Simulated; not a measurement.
**CH3BClFSe: reading failed and doubtful runs**

Aim: try 3 inputs for CH3BClFSe as typed, read how each ends, and find what has to change.

Method: the settings change from run to run; program: unnamed code, Gaussian basis.

## Step 1: The molecule

An earlier PBE0-D4 in a triple-zeta def2 set relaxation fixed the geometry.

SMILES `C[Se]B(F)Cl`, 8 atoms, charge 0, spin multiplicity 1.

Atoms are counted from 1 here; the program's logs count them from 0.

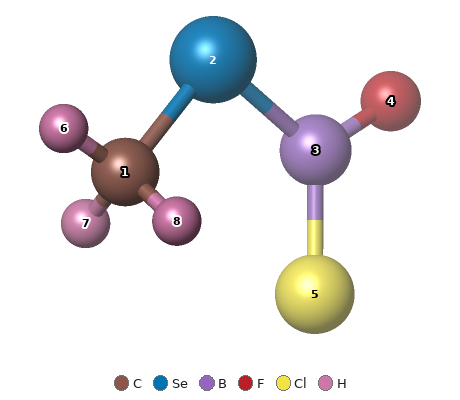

The structure; carbon brown, selenium blue, boron purple, fluorine red, chlorine yellow, hydrogen pink; atoms are numbered from 1 in the order of the file.

## Step 2: Input 1

in.yaml reads:

```yaml
crystal:
  periodic: [false, false, false]
  atoms:
    - {symbol: C, position_ang: [-0.840496, 0.869845, -0.530905]}
    - {symbol: Se, position_ang: [-0.666244, -0.129684, 1.131952]}
    - {symbol: B, position_ang: [0.963320, -1.096522, 0.786409]}
    - {symbol: F, position_ang: [1.413352, -1.908373, 1.723885]}
    - {symbol: Cl, position_ang: [1.881251, -0.959025, -0.701616]}
    - {symbol: H, position_ang: [-1.750310, 1.459666, -0.436763]}
    - {symbol: H, position_ang: [0.017255, 1.524603, -0.660443]}
    - {symbol: H, position_ang: [-0.926128, 0.182388, -1.368318]}
basis:
  gaussian: {orbitals: def2-TZVPP, final_grid: {core_spheres: 8, valence_spheres: 7, degree: 23}}
hamiltonian: {xc: {name: B2PLYP}, dispersion: rvv10}
accuracy: high
```

On the command line:

```console
> dft run in.yaml --threads 4 --pin off --events-out ev --progress --plain --max-ram 10444MiB
```

Output:

```text
Error: invalid value for `hamiltonian.dispersion`: this functional's text states its nonlocal part
```

Run time: 0.05 s. Hardware: 4 threads of INTEL XEON PLATINUM 8581C at 2.10GHz, shared host.

Diagnosis: Refused before any calculation. The dispersion term doesn't go with the functional. Cure: leave the dispersion key out, or pick one that has parameters for this functional.

## Step 3: Input 2

in.yaml reads:

```yaml
crystal:
  periodic: [false, false, false]
  atoms:
    - {symbol: C, position_ang: [-0.840496, 0.869845, -0.530905]}
    - {symbol: Se, position_ang: [-0.666244, -0.129684, 1.131952]}
    - {symbol: B, position_ang: [0.963320, -1.096522, 0.786409]}
    - {symbol: F, position_ang: [1.413352, -1.908373, 1.723885]}
    - {symbol: Cl, position_ang: [1.881251, -0.959025, -0.701616]}
    - {symbol: H, position_ang: [-1.750310, 1.459666, -0.436763]}
    - {symbol: H, position_ang: [0.017255, 1.524603, -0.660443]}
    - {symbol: H, position_ang: [-0.926128, 0.182388, -1.368318]}
basis:
  gaussian: {orbitals: cc-pVTZ, fitting: {mean_field: cc-pVTZ-jkfit}}
magnetization: {spin_polarized: true, initial_magnetization: 6}
hamiltonian: {xc: {name: BLYP}}
accuracy: high
output: {forces: true}
```

The command is unchanged.

Output, cut to the lines that bear on the results:

```text
Functional definition: BLYP
  name "BLYP"
  cite "Becke, Phys. Rev. A 38, 3098 (1988) doi:10.1103/PhysRevA.38.3098"
  cite "Lee, Yang & Parr, Phys. Rev. B 37, 785 (1988) doi:10.1103/PhysRevB.37.785"
[...]
655 factors; integrals over basis functions are off by at most 8.3e-1 eV
[...]
mean field -82339.17107467 eV, -3025.9087254995 hartree, gradient 1.0e-7 eV, S^2 12.004631; 8 other end points of the search recorded, 0 dependent functions left out
[...]
reference -82339.17113050 eV, -3025.9087275510 hartree; 40, 34 occupied and 169, 175 virtual orbitals, 655 factors
Total energy: -82339.17113050 eV, -3025.9087275510 hartree
Atom 0 at    -0.840496     0.869845    -0.530905 Å, force    -0.408683     3.018881    -5.173003 eV/Å
Atom 1 at    -0.666244    -0.129684     1.131952 Å, force    -5.457634     0.444993     6.454935 eV/Å
Atom 2 at     0.963320    -1.096522     0.786409 Å, force     1.811149    -1.648472     0.704152 eV/Å
Atom 3 at     1.413352    -1.908373     1.723885 Å, force     1.467451    -2.081070     1.983570 eV/Å
Atom 4 at     1.881251    -0.959025    -0.701616 Å, force     2.815605     0.041511    -3.842803 eV/Å
Atom 5 at    -1.750310     1.459666    -0.436763 Å, force    -0.574690     0.223695     0.340209 eV/Å
Atom 6 at     0.017255     1.524603    -0.660443 Å, force     0.472922     0.425897    -0.008442 eV/Å
Atom 7 at    -0.926128     0.182388    -1.368318 Å, force    -0.126119    -0.425436    -0.458618 eV/Å
Dipole moment:    -0.000551     0.198537    -0.375768 e Å
```

It took 10 s on 4 threads of INTEL XEON PLATINUM 8581C at 2.10GHz, shared host; peak memory 0.57 GiB.

**Diagnosis.** The run converged, but a converged run isn't a right one. The spin is set far too high for this molecule. It asks for 6 unpaired electrons; the ground state has 0. Its energy belongs to an excited spin state, not the ground state. Fix: set initial_magnetization back to that of the ground state.

## Step 4: Input 3

in.yaml reads:

```yaml
crystal:
  periodic: [false, false, false]
  atoms:
    - {symbol: C, position_ang: [-0.840496, 0.869845, -0.530905]}
    - {symbol: Se, position_ang: [-0.666244, -0.129684, 1.131952]}
    - {symbol: B, position_ang: [0.963320, -1.096522, 0.786409]}
    - {symbol: F, position_ang: [1.413352, -1.908373, 1.723885]}
    - {symbol: Cl, position_ang: [1.881251, -0.959025, -0.701616]}
    - {symbol: H, position_ang: [-1.750310, 1.459666, -0.436763]}
    - {symbol: H, position_ang: [0.017255, 1.524603, -0.660443]}
    - {symbol: H, position_ang: [-0.926128, 0.182388, -1.368318]}
basis:
  gaussian: {orbitals: cc-pVDZ, final_grid: {core_spheres: 1, valence_spheres: 1, degree: 1}}
magnetization: {spin_polarized: true, initial_magnetization: 0}
hamiltonian: {xc: {name: wB97M-V}}
output: {forces: true}
```

Launched as before.

Output, cut to the lines that bear on the results:

```text
Functional definition: wB97M-V
  name "wB97M-V"
  cite "Mardirossian & Head-Gordon, J. Chem. Phys. 144, 214110 (2016) doi:10.1063/1.4952647"
  cite "Becke, J. Chem. Phys. 107, 8554 (1997) doi:10.1063/1.475007"
  cite "Vydrov & Van Voorhis, J. Chem. Phys. 133, 244103 (2010) doi:10.1063/1.3521275"
  # Of w^i u^j: cxij and so on, Table III.
[...]
  gx(w, u) = 1 - cx + cx01*u + cx10*w
  gss(w, u) = css00 + css04*u^4 + css10*w + css20*w^2 + css43*w^4*u^3
  gos(w, u) = cos00 + cos10*w + (cos20 + cos21*u)*w^2 + (cos60 + cos61*u)*w^6
[...]
      + integral(e_c_pw_mod_opposite_spin*gos(b97_w_opposite, b97_u_opposite)) + vv10(b, c)
1042 factors; integrals over basis functions are off by at most 8.8e-4 eV
276 factors; integrals over basis functions are off by at most 4.3e-6 eV
[...]
mean field -82336.75127842 eV, -3025.8197996274 hartree, gradient 5.9e-5 eV, S^2 0.000000; 0 other end points of the search recorded, 0 dependent functions left out
[...]
reference -82336.75131729 eV, -3025.8198010560 hartree; 37, 37 occupied and 65, 65 virtual orbitals, 1042 factors
Total energy: -82336.75131729 eV, -3025.8198010560 hartree
Atom 0 at    -0.840496     0.869845    -0.530905 Å, force     0.833287     5.530929   -11.587990 eV/Å
Atom 1 at    -0.666244    -0.129684     1.131952 Å, force     5.429420    -6.620635     5.298837 eV/Å
Atom 2 at     0.963320    -1.096522     0.786409 Å, force     7.187385    -2.337387    -5.177381 eV/Å
Atom 3 at     1.413352    -1.908373     1.723885 Å, force    -3.511658     4.568612    -3.963873 eV/Å
Atom 4 at     1.881251    -0.959025    -0.701616 Å, force    -6.800181    -0.961857    10.917674 eV/Å
Atom 5 at    -1.750310     1.459666    -0.436763 Å, force     1.156593    -0.885587     0.145103 eV/Å
Atom 6 at     0.017255     1.524603    -0.660443 Å, force    -2.751968    -0.509392     1.735410 eV/Å
Atom 7 at    -0.926128     0.182388    -1.368318 Å, force    -1.542877     1.215317     2.632218 eV/Å
Dipole moment:     0.101282     0.172323    -0.462735 e Å
```

Run time: 5.5 s. Hardware: 4 threads of INTEL XEON PLATINUM 8581C at 2.10GHz, shared host.

What is wrong: It ended without an error, which proves nothing about the input. The integration grid is far too coarse. Its energy carries the error of the grid. To mend it, drop final_grid and take the default grid.

## Step 5: Summary

| input | level | ended | cause | time |
| --- | --- | --- | --- | --- |
| 1 | B2PLYP/def2-TZVPP | refused | the dispersion term doesn't go with the functional | 0.05 s |
| 2 | BLYP/cc-pVTZ | converged | the spin is set far too high for this molecule | 10 s |
| 3 | wB97M-V/cc-pVDZ | converged | the integration grid is far too coarse | 5.5 s |

In words: 1 refused, 2 converged. A refusal costs next to no computing time. The dangerous case is the input that converges on a wrong geometry, charge, spin, basis or grid: often only a look at the input shows it.

Hardware for the timed runs behind this: 4 threads of Intel Xeon Platinum 8581C. The machines were shared, and the program was a development build.
